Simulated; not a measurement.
**Single-point calculation of AuTe2**

AuTe2 (3 atoms in the cell), computed with DFT, PBE, plane waves, PAW, no spin polarisation.

The structure derives from an entry of the Crystallography Open Database.

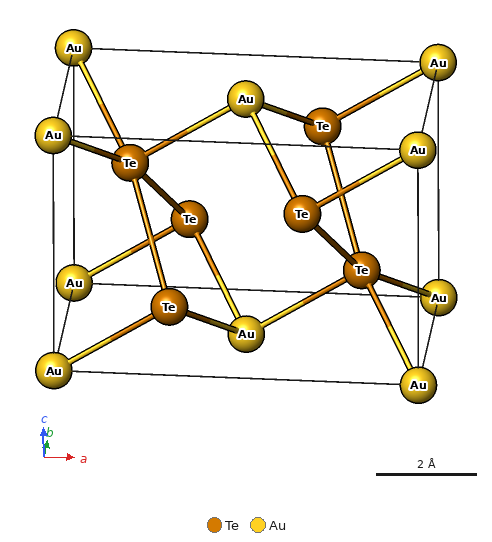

Fig. 1: The structure as given in the input (ball-and-stick view of the cell 2 times as large as that of the calculation, set on its symmetry axes, seen at an oblique angle). An atom can appear more than once, as a periodic image.

## Input file
```yaml
crystal:
  lattice:
    - [3.668756403543, -2.112111004707, -0.002743640008971]
    - [3.668756403543, 2.112111004707, -0.002743640008971]
    - [-0.007482239216699, 2.443334874821e-17, 5.1812971976]
  atoms:
    - { symbol: Te, position: [0.682769571367, 0.682769571367, 0.7089229788244] }
    - { symbol: Te, position: [0.317230428633, 0.317230428633, 0.2910770211756] }
    - { symbol: Au, position: [-8.020245846821e-20, -8.020245846821e-20, 4.705553589565e-19] }
basis:
  ecutwfc: "25.7 Ry"
  ecutrho_ratio: 4
kpoints:
  mp_grid: { grid: [2, 2, 2] }
hamiltonian:
  xc: pbe
scf:
  occupations: { method: gaussian, width: 0.05 }
output:
  forces: true
  stress: true
  write_density: true
  write_potential: true
  elf: true
  volumetric_format: npy
```

Launched with:
```bash
dft run input.yaml --threads 4 --pin off --max-ram 8192MiB --backend cpu --events-out ev --progress --plain --runs-dir out
```

## Log
```
Warning: basis.ecutwfc = 349.6663132609458 eV is below the records' recommended 420 eV, and the density's cutoff is lower with it unless basis.ecutrho_ratio is high enough to keep the records' density cutoff: compare with a run at a higher cutoff
Warning: basis.ecutrho_ratio = 4 (ecutrho = 1398.6652530437832 eV) is below the records' recommended 1680 eV
Engine: dft, aarch64-unknown-linux-gnu
Pseudopotentials: kind: paw
Pseudopotential: Te, paw, valence charge 16, recommended cutoff 420 eV (normal), Te.paw
Pseudopotential: Au, paw, valence charge 19, recommended cutoff 420 eV (normal), Au.paw
Functional definition: PBE
  parameter kappa = 0.804
  parameter beta = 0.06672455060314922
  exchange = pbe_x(kappa = kappa, mu = beta*pi^2/3)
  correlation = pbe_c(beta = beta)
Crystal: 3 atoms, lattice volume = 80.298 Å³
Basis set: ecut = 349.6663132609458 eV, 1179 PW (Γ), exchange–correlation on 54×54×64 points (8 copies of the dense FFT grid, shifted against one another)
Bands: 31, of which v1, the nominal top of the filled ones, is band 26 counted from 1 (25 counted from 0)
Symmetry: 4 space group operations
Space group: C2/m (ITA 12), of the structure as read, at distance tolerance 4.3e-5 Å
k-points: 6 of 8
Non-local potential: Te, projectors of the file, l = 0: 2, l = 1: 2, l = 2: 2, l = 3: 2
Non-local potential: Au, projectors of the file, l = 0: 3, l = 1: 2, l = 2: 2, l = 3: 1
PAW form: soft (Blöchl's): semilocal exchange-correlation on the pseudo side does not see the compensation charge
PAW one-centre angular grid: Te, 590 points (default); XC on 64 Gauss nodes
PAW one-centre angular grid: Au, 590 points (default); XC on 64 Gauss nodes
Initial density: superposition of atomic densities (neutral atoms: chi_scale 0, normalization atom), corrected by the library's trained network
Initial wavefunctions: pseudopotential atomic-orbital guess
Functional: x = pbe(κ = 0.804, μ = 0.2195149727645171), c = pbe(β = 0.06672455060314922)
SCF iter   1: F=—  HF=-27109.111702 eV  |F-HF|=—  |Δ(HF+E_count)|=         —  Δρ=8.46e-3  dr2=8.48e-2  ethr=1.77e-3  ⟨swp⟩=6.8  Hψ=790  notcnv=0
preconditioner: auto → LDOS  [insulator: Δε(μ)=0.329 eV  Ē_g=9.093 eV  σ=0.050 eV  W_gap=0.50  n_scr=22 (ndim 8)  ℏωp=19.9 eV  f_vac=0.015  D(μ)=5.64/eV (n_scr^D=58)  ε∞_Penn≈5.8  β→1.0]
SCF iter   2: F=—  HF=-27109.109832 eV  |F-HF|=—  |Δ(HF+E_count)|=   1.87e-3  Δρ=8.80e-3  dr2=7.43e-2  ethr=1.66e-4  ⟨swp⟩=3.0  Hψ=431  notcnv=0  defer=8
SCF iter   3: F=—  HF=-27109.092142 eV  |F-HF|=—  |Δ(HF+E_count)|=   1.77e-2  Δρ=1.81e-3  dr2=4.52e-3  ethr=1.46e-4  ⟨swp⟩=2.7  Hψ=349  notcnv=0  defer=8
SCF iter   4: F=—  HF=-27109.091598 eV  |F-HF|=—  |Δ(HF+E_count)|=   5.44e-4  Δρ=8.73e-4  dr2=1.10e-3  ethr=8.87e-6  ⟨swp⟩=2.3  Hψ=315  notcnv=0  defer=8
SCF iter   5: F=—  HF=-27109.091537 eV  |F-HF|=—  |Δ(HF+E_count)|=   6.16e-5  Δρ=4.59e-4  dr2=3.17e-4  ethr=2.16e-6  ⟨swp⟩=3.0  Hψ=307  notcnv=0  defer=8
SCF iter   6: F=—  HF=-27109.091513 eV  |F-HF|=—  |Δ(HF+E_count)|=   2.32e-5  Δρ=1.41e-4  dr2=2.10e-5  ethr=6.21e-7  ⟨swp⟩=2.0  Hψ=224  notcnv=0  defer=8
SCF iter   7: F=—  HF=-27109.091507 eV  |F-HF|=—  |Δ(HF+E_count)|=   6.26e-6  Δρ=3.02e-5  dr2=8.46e-7  ethr=4.12e-8  ⟨swp⟩=2.0  Hψ=247  notcnv=0  defer=8
SCF iter   8: F=—  HF=-27109.091508 eV  |F-HF|=—  |Δ(HF+E_count)|=   4.13e-7  Δρ=1.41e-5  dr2=1.46e-7  ethr=1.66e-9  ⟨swp⟩=2.0  Hψ=307  notcnv=0  defer=8
SCF iter   9: F=-27109.091508 eV  HF=-27109.091508 eV  |F-HF|=3.97e-9  |Δ(HF+E_count)|=   2.73e-8  Δρ=2.49e-6  dr2=3.90e-9  ethr=1.96e-10  ⟨swp⟩=13.8  Hψ=1251  notcnv=0
SCF 1 converged in 9 iterations: F = -27109.091508 eV  dr2 = 3.90e-9
  greatest PAW one-centre occupation: 1.001 electrons in one spin orbital (limit 2), on the Au atom at site 2 (counted from 0), in its partial waves of l = 0
SCF converged after 9 iterations
Free energy (F): -27109.091508 eV
Harris-Foulkes:  -27109.091508 eV  (|F-HF|=3.97e-9)
Internal energy: -27109.084455 eV  (E = F + TS)
E sigma→0 (E₀):  -27109.087981 eV
Entropy (-TS):   -0.007052 eV (-2.351 meV/atom)
Fermi energy:    11.776434 eV
--- Per-component energies (eV) ---
  E_band       = -805.814221
  E_kinetic    = 964.587301
  E_local      = -4684.710900  (includes V_loc(G=0)·N_el)
  E_nonlocal   = -548.304386
  E_hartree    = 2533.115642
  E_xc         = -476.439948
  E_vxc        = -483.324101  (∫ρ·V_xc dr)
  E_paw        = -19030.436336  (= ΣΔE_a)
  E_vpaw       = -1120.296384  (= ΣTr[D̂ρ^β])
  E_aug_tail   = 0.002081  (compensation charges beyond the density's cutoff)
  E_ewald      = -5866.897911
  E_smearing   = -0.007052  (= −TS)
  E_closure    = -0.000000  (closes the sum)
  Σ components = -27109.091508   (vs F -27109.091508, Δ=0.00e0)
--- Forces (eV/Å), atoms counted from 1 ---
  atom   1  Te     0.64046231    -0.00000000    -0.54791235
  atom   2  Te    -0.64046231     0.00000000     0.54791235
  atom   3  Au     0.00000000     0.00000000    -0.00000000
  max |Σ_I F_I| component: 4.04e-28 eV/Å
--- Stress (GPa, compression-positive) ---
        0.550992       0.000000      -0.368921
        0.000000       1.254422      -0.000000
       -0.368920      -0.000000      -1.282539
  P = ⅓ Tr σ = 0.1743 GPa (1.743 kbar)
--- Band table (eV; the first three rows and the last of 6) ---
  k-point 0: bands = ["-94.0378", "-45.5788", "-45.4660", "-45.3271", "-25.2106", "-25.2025", "-25.1877", "-25.1734", "-25.1710", "-25.1618", "-25.1475", "-25.1459", "-25.1449", "-25.1362", "-1.1925", "2.0583", "5.8476", "6.3878", "6.5179", "7.5470", "7.5665", "8.4541", "11.2182", "11.3307", "12.0651", "12.1230", "13.1268", "14.7155", "15.3806", "17.5096", "18.4843"]
  k-point 1: bands = ["-94.0379", "-45.5788", "-45.4661", "-45.3271", "-25.2071", "-25.2023", "-25.1879", "-25.1760", "-25.1719", "-25.1651", "-25.1465", "-25.1459", "-25.1430", "-25.1367", "-0.2899", "0.2833", "6.4070", "6.6550", "7.2912", "7.5338", "7.5549", "9.9154", "10.0034", "10.4213", "10.7190", "13.2371", "13.3468", "16.1232", "16.4565", "16.8274", "16.8782"]
  k-point 2: bands = ["-94.0379", "-45.5791", "-45.4667", "-45.3271", "-25.1963", "-25.1954", "-25.1926", "-25.1923", "-25.1640", "-25.1581", "-25.1527", "-25.1506", "-25.1390", "-25.1368", "0.4793", "0.7655", "6.0976", "6.7311", "6.9818", "7.6811", "7.8630", "8.4498", "8.7014", "8.8676", "9.6714", "10.8768", "13.8325", "15.6569", "16.9701", "17.2120", "17.7146"]
  k-point 5: bands = ["-94.0379", "-45.5795", "-45.4663", "-45.3272", "-25.2076", "-25.2013", "-25.1887", "-25.1736", "-25.1684", "-25.1631", "-25.1474", "-25.1438", "-25.1433", "-25.1406", "0.2895", "1.2183", "5.8122", "6.7657", "6.8755", "7.1312", "7.6295", "7.7381", "7.9592", "10.5571", "10.9369", "11.1908", "12.0719", "16.1815", "17.2189", "18.8333", "20.1442"]
```

## File rho_z.tsv
```
# z_ang	rho[e/angstrom^3]
# format = dft-planar-average/11
# lattice	3.668756404	-2.112111005	-0.002743640
# lattice	3.668756404	2.112111005	-0.002743640
# lattice	-0.007482239	0.000000000	5.181297198
# sites	3
# site	52	5.004526143	0.000000000	3.669394096
# site	52	2.325504425	0.000000000	1.506415822
# site	79	-0.000000000	0.000000000	0.000000000
0.000000	1.153304e0
0.161916	1.082222e0
0.323831	9.022298e-1
0.485747	6.862520e-1
0.647663	5.005712e-1
0.809579	4.091969e-1
0.971494	4.686470e-1
1.133410	6.521093e-1
1.295326	8.636515e-1
1.457241	9.867089e-1
1.619157	9.443881e-1
1.781073	7.550242e-1
1.942988	5.126227e-1
2.104904	3.214415e-1
2.266820	2.231149e-1
2.428736	1.881311e-1
2.590651	1.784169e-1
2.752567	1.881311e-1
2.914483	2.231149e-1
3.076398	3.214415e-1
3.238314	5.126227e-1
3.400230	7.550242e-1
3.562146	9.443881e-1
3.724061	9.867089e-1
3.885977	8.636515e-1
4.047893	6.521093e-1
4.209808	4.686470e-1
4.371724	4.091969e-1
4.533640	5.005712e-1
4.695555	6.862520e-1
4.857471	9.022298e-1
5.019387	1.082222e0
```

## File v_z.tsv
```
# z_ang	v_es[eV]	v_tot[eV]
# format = dft-planar-average/11
# xc	pbe
# density_cutoff_ev	1398.6652530437832
# datasets	Te=:simpson_from_first_knot:soft	Au=:simpson_from_first_knot:soft
# lattice	3.668756404	-2.112111005	-0.002743640
# lattice	3.668756404	2.112111005	-0.002743640
# lattice	-0.007482239	0.000000000	5.181297198
# sites	3
# site	52	5.004526143	0.000000000	3.669394096
# site	52	2.325504425	0.000000000	1.506415822
# site	79	-0.000000000	0.000000000	0.000000000
0.000000	4.914296e0	-6.778845e0
0.161916	5.053168e0	-6.572878e0
0.323831	5.481328e0	-5.954017e0
0.485747	6.023004e0	-5.139803e0
0.647663	6.589713e0	-4.277313e0
0.809579	7.518064e0	-3.114410e0
0.971494	8.827439e0	-1.709111e0
1.133410	1.035620e1	-1.719644e-1
1.295326	1.190151e1	1.395597e0
1.457241	1.287835e1	2.474623e0
1.619157	1.283109e1	2.614335e0
1.781073	1.193598e1	1.986908e0
1.942988	1.088174e1	1.283496e0
2.104904	1.036604e1	1.162423e0
2.266820	1.068516e1	1.805459e0
2.428736	1.156546e1	2.870434e0
2.590651	1.209306e1	3.463404e0
2.752567	1.156546e1	2.870434e0
2.914483	1.068516e1	1.805459e0
3.076398	1.036604e1	1.162423e0
3.238314	1.088174e1	1.283496e0
3.400230	1.193598e1	1.986908e0
3.562146	1.283109e1	2.614335e0
3.724061	1.287835e1	2.474623e0
3.885977	1.190151e1	1.395597e0
4.047893	1.035620e1	-1.719644e-1
4.209808	8.827439e0	-1.709111e0
4.371724	7.518064e0	-3.114410e0
4.533640	6.589713e0	-4.277313e0
4.695555	6.023004e0	-5.139803e0
4.857471	5.481328e0	-5.954017e0
5.019387	5.053168e0	-6.572878e0
```

## Key numbers

| quantity | value |
| --- | --- |
| outcome | converged |
| space group (tolerance 0.01 Å) | C2/m (12) |
| electrons treated | 51 |
| free energy | −27109.0915 eV |
| Fermi energy | 11.776 eV |
| pressure | 0.17 GPa |
| largest force (length of the vector) | 0.843 eV/Å |
| hardware | 4 threads of Arm Neoverse V1, 24 GiB of memory available, shared host |
| wall time | 0.59 s (CPU time 1.7 s) |
| peak memory | 0.33 GiB |

## Notes

Settings chosen away from the usual ones: basis.ecutwfc = "25.7 Ry", kpoints.mp_grid.grid = [2, 2, 2]. These settings are looser than, or depart from, a standard set-up, so the numbers are not reference values for this system. Warnings of the run: the cutoff is below the recommended one. Spin–orbit coupling is left out, which matters for Au.
